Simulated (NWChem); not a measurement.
# A workflow on AlI (iodoaluminum)

Wanted: a geometry optimisation (LRC-wPBE/6-31G*/SBKJC-VDZ), then vibrational wavenumbers (LRC-wPBE/6-31G*/SBKJC-VDZ), then the energy (MP2/6-31G*/SBKJC-VDZ) of AlI (iodoaluminum). 

Program for the calculation: NWChem 7.3.0.

3 further runs of the same task are left out: 3 set aside as unsound or not needed.

**Measured values to compare with.**

From Huber and Herzberg, Constants of Diatomic Molecules, for the gas: harmonic wavenumber 316.1 cm⁻¹.

The results are compared with them further down.

## (1) The system as given

The species is AlI (2 atoms), meant as a singlet with charge 0. SMILES: `[Al][I]`. Geometry: the measured bond length. The run starts from this shape.

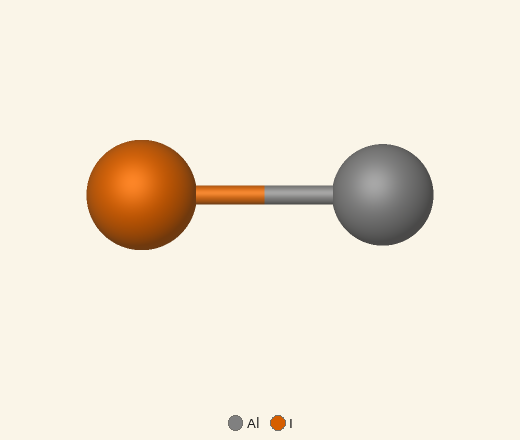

The structure, seen from a chosen angle (aluminium grey, iodine orange).

## (2) A structure relaxation at LRC-wPBE/6-31G(d)/SBKJC-VDZ (density fitting with weigend coulomb fitting, core potential, spherical functions, trust 0.2) (run 1)

The input, ali.nw:

```
start ali
title "AlI LRC-wPBE"
memory 2200 mb
charge 0

geometry units angstrom
   zmatrix
     Al
     I 1 r2
   variables
     r2 2.537102
   end
end

basis spherical bse
   * library 6-31G* except I
   I library SBKJC-VDZ
end

ecp bse
   I library SBKJC-VDZ
end

basis "cd basis" spherical
   * library "weigend coulomb fitting"
end

dft
   xc xwpbe 1.00 cpbe96 1.0 hfexch 1.00
   cam 0.3 cam_alpha 0.00 cam_beta 1.00
   grid fine
   direct
   iterations 150
   mulliken
   noprint "final vectors analysis"
end

driver
   maxiter 30
   trust 0.2
end

task dft optimize
```

Started as:

```sh
nwchem ali.nw > ali.out
```

Output:

```text
[...]
 Group name             C4v
[...]
          Wavefunction type:  closed shell.
          No. of atoms     :     2
          No. of electrons :    20
[...]
          Charge           :     0
          Spin multiplicity:     1
[...]
          AO basis - number of functions:    26
[...]
              XC Information
              --------------
                     Hartree-Fock (Exact) Exchange  1.000
                     LC-wPBE(h)Exchange Functional  1.000
            Perdew 1991 LDA Correlation Functional  1.000 local
           PerdewBurkeErnz. Correlation Functional  1.000 non-local
[...]
 d= 0,ls=0.0,diis     1   -253.7652018739 -2.73D+02  2.76D-02  8.38D-02     0.2
[...]
         Total DFT energy =     -253.792181885983
[...]
  wavefunction    = closed shell
[...]
@    0    -253.79218189  0.0D+00  0.00172  0.00172  0.00000  0.00000      0.8
[...]
         Total DFT energy =     -253.792188557705
[...]
         Total DFT energy =     -253.792198248631
[...]
@    1    -253.79219825 -1.6D-05  0.00015  0.00015  0.00507  0.00878      1.7
[...]
 d= 0,ls=0.0,diis     3   -253.7921983841 -3.37D-09  3.45D-06  7.70D-10     1.9
         Total DFT energy =     -253.792198384051
      One electron energy =     -392.968444531487
           Coulomb energy =      141.009658794043
    Exchange-Corr. energy =      -20.737722159046
 Nuclear repulsion energy =       18.904309512440
[...]
      Total Density - Mulliken Population Analysis
     ---------------------------------------------
    Atom       Charge   Shell Charges
 -----------   ------   -------------------------------------------------------
    1 Al  13    12.78   2.00  2.00  5.96  1.32  0.63  0.69  0.11  0.07
    2 I    7     7.22   1.68  4.10  0.25  1.18
[...]
         Total DFT energy =   -253.792198384051
[...]
                         DFT ENERGY GRADIENTS
    atom               coordinates                        gradient
                 x          y          z           x          y          z
   1 Al      0.000000   0.000000  -3.859715    0.000000   0.000000   0.000003
   2 I       0.000000   0.000000   0.954002    0.000000   0.000000  -0.000003
[...]
@    2    -253.79219838 -1.4D-07  0.00000  0.00000  0.00050  0.00086      2.1
[...]
      Optimization converged
[...]
@    2    -253.79219838 -1.4D-07  0.00000  0.00000  0.00050  0.00086      2.1
[...]
```

It took 2.6 s on 1 thread of INTEL XEON PLATINUM 8581C at 2.30GHz (Emerald Rapids), shared host; peak memory 0.11 GiB.

The path in brief:

```csv
step,energy from the first frame kept (eV)
0,0.0000
1,-0.0004
2,-0.0004
```

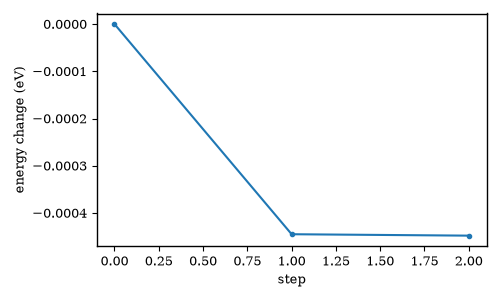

Energy along the run.

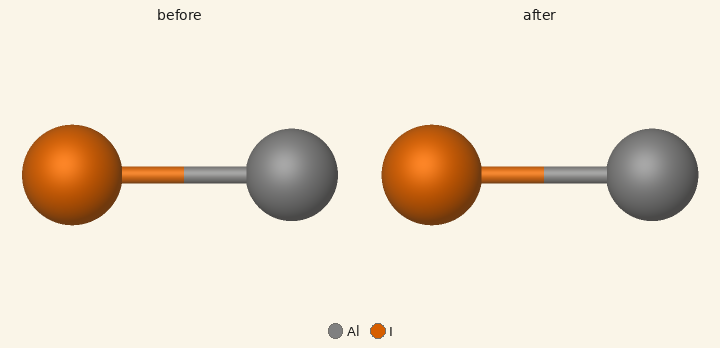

Before and after, at one scale.

After the run. Bond lengths: Al1–I2 2.547 Å.

## (3) Vibrational wavenumbers at LRC-wPBE/6-31G(d)/SBKJC-VDZ (density fitting with weigend coulomb fitting, core potential, spherical functions) (run 2)

The input, ali2.nw:

```
restart ali
memory total 2200 mb

dft
   xc xwpbe 1.00 cpbe96 1.0 hfexch 1.00
   cam 0.3 cam_alpha 0.00 cam_beta 1.00
   grid fine
   direct
   maxiter 150
   mulliken
   print low
end

task dft freq
```

Started as:

```sh
nwchem ali2.nw > ali2.out
```

Output:

```text
[...]
 *** Warning continue called for but no  ***
 *** fd restart file for nuclear hessian ***
[...]
 d= 0,ls=0.0,diis     1   -253.7921983844 -2.73D+02  1.43D-06  1.01D-10     0.1
[...]
         Total DFT energy =     -253.792198384458
[...]
         Total DFT energy =     -253.792198385269
[...]
         Total DFT energy =     -253.792198385817
[...]
         Total DFT energy =     -253.792198385801
[...]
         Total DFT energy =     -253.792194077134
[...]
 d= 0,ls=0.0,diis     5   -253.7921939640 -1.66D-09  9.77D-07  2.57D-11    12.3
         Total DFT energy =     -253.792193964001
      One electron energy =     -393.048185944970
           Coulomb energy =      141.050864476372
    Exchange-Corr. energy =      -20.738535509922
 Nuclear repulsion energy =       18.943663014520
[...]
                         DFT ENERGY GRADIENTS
    atom               coordinates                        gradient
                 x          y          z           x          y          z
   1 Al      0.000000   0.000000  -3.859715   -0.000000  -0.000000   0.000884
   2 I       0.000000   0.000000   0.944002    0.000000   0.000000  -0.000884
[...]
 Zero-Point correction to Energy  =    0.460 kcal/mol  (  0.000733 au)
 Thermal correction to Energy     =    2.187 kcal/mol  (  0.003486 au)
 Thermal correction to Enthalpy   =    2.780 kcal/mol  (  0.004430 au)
 Total Entropy                    =   59.131 cal/mol-K
   - Translational                =   40.984 cal/mol-K (mol. weight = 153.8819)
   - Rotational                   =   16.847 cal/mol-K (symmetry #  =        1)
   - Vibrational                  =    1.299 cal/mol-K
 Cv (constant volume heat capacity) =    6.596 cal/mol-K
   - Translational                  =    2.979 cal/mol-K
   - Rotational                     =    1.986 cal/mol-K
   - Vibrational                    =    1.631 cal/mol-K
[...]
 Normal Eigenvalue ||           Projected Infra Red Intensities
  Mode   [cm**-1]  || [atomic units] [(debye/angs)**2] [(KM/mol)] [arbitrary]
 ------ ---------- || -------------- ----------------- ---------- -----------
    1        0.000 ||    0.001604           0.037         1.564       0.831
    2        0.000 ||    0.001604           0.037         1.564       0.831
    3        0.000 ||    0.000341           0.008         0.332       0.177
    4        0.000 ||    0.000341           0.008         0.332       0.177
    5        0.000 ||    0.000000           0.000         0.000       0.000
    6      321.986 ||    0.111938           2.583       109.123      57.985
 ----------------------------------------------------------------------------
[...]
```

Wall time 13 s (1 thread of INTEL XEON PLATINUM 8581C at 2.30GHz (Emerald Rapids), shared host); peak memory 0.11 GiB.

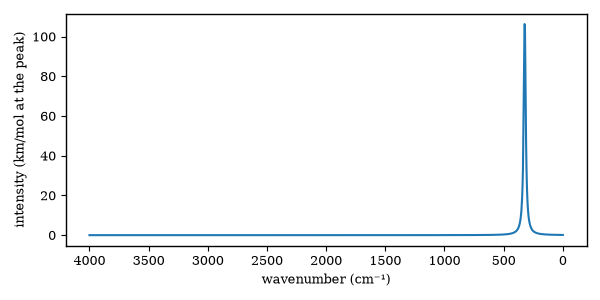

Harmonic infrared spectrum, unscaled, lines broadened by 10 cm⁻¹.

## (4) The energy at MP2/6-31G(d)/SBKJC-VDZ (core potential, spherical functions) (run 3)

The input, ali.nw:

```
start ali
title "AlI"
memory stack 880 mb heap 220 mb global 1100 mb

geometry units bohr noautoz
Al  0.00000000  0.00000000 -3.85971572
I   0.00000000  0.00000000  0.95400183
end

basis spherical bse
* library 6-31G* except I
I library SBKJC-VDZ
end

ecp bse
I library SBKJC-VDZ
end

scf
maxiter 150
end

mp2
freeze core 5
end

task mp2 energy
```

Started as:

```sh
nwchem ali.nw > ali.out
```

Output:

```text
[...]
 Group name             C4v
[...]
  functions       =    26
[...]
  wavefunction    = RHF
[...]
         Total SCF energy =   -253.167997421662
      One-electron energy =   -392.840878781694
      Two-electron energy =    120.768573191806
 Nuclear repulsion energy =     18.904308168226
        Time for solution =      1.2s
[...]
          Total MP2 energy          -253.224399649949
[...]
```

Wall time 2 s (1 thread of INTEL XEON PLATINUM 8581C at 2.30GHz (Emerald Rapids), shared host); peak memory 0.1 GiB.

## (5) Outcome

| quantity | value |
| --- | --- |
| run 1, LRC-wPBE/6-31G*/SBKJC-VDZ: total energy at the end | -253.79220 Eh |
| run 1, LRC-wPBE/6-31G*/SBKJC-VDZ: dipole moment | 2.52 D |
| run 1, LRC-wPBE/6-31G*/SBKJC-VDZ: bond length | 2.547 Å |
| run 2, LRC-wPBE/6-31G*/SBKJC-VDZ: energy of the last displaced shape | -253.79219 Eh |
| run 2, LRC-wPBE/6-31G*/SBKJC-VDZ: harmonic wavenumber | 322 cm⁻¹ |
| run 2, LRC-wPBE/6-31G*/SBKJC-VDZ: zero-point energy | 1.9 kJ/mol |
| run 2, LRC-wPBE/6-31G*/SBKJC-VDZ: ideal-gas entropy at 298.15 K (symmetry number 1 as used) | 59.1 cal/(mol K) |
| run 3, MP2/6-31G*/SBKJC-VDZ: total energy | -253.22440 Eh |
| run 3, MP2/6-31G*/SBKJC-VDZ: HOMO energy (Hartree–Fock orbitals) | -8.73 eV |
| run 3, MP2/6-31G*/SBKJC-VDZ: LUMO energy (Hartree–Fock orbitals) | 0.50 eV |
| run 3, MP2/6-31G*/SBKJC-VDZ: HOMO–LUMO gap (Hartree–Fock orbitals) | 9.23 eV |
| run 3, MP2/6-31G*/SBKJC-VDZ: correlation energy (5 core orbitals frozen) | -56.4 mEh |

**Reading.** The optimisation (run 1, LRC-wPBE/6-31G*/SBKJC-VDZ) took 3 steps and changed the energy by -0.000 eV. The one mode (run 2, LRC-wPBE/6-31G*/SBKJC-VDZ) is real, so the shape is a minimum at this level. At LRC-wPBE/6-31G*/SBKJC-VDZ: Experiment gives 316 cm⁻¹ for the harmonic wavenumber (Huber and Herzberg, Constants of Diatomic Molecules), so the computed value is 6 cm⁻¹ (1.9 %) too high.
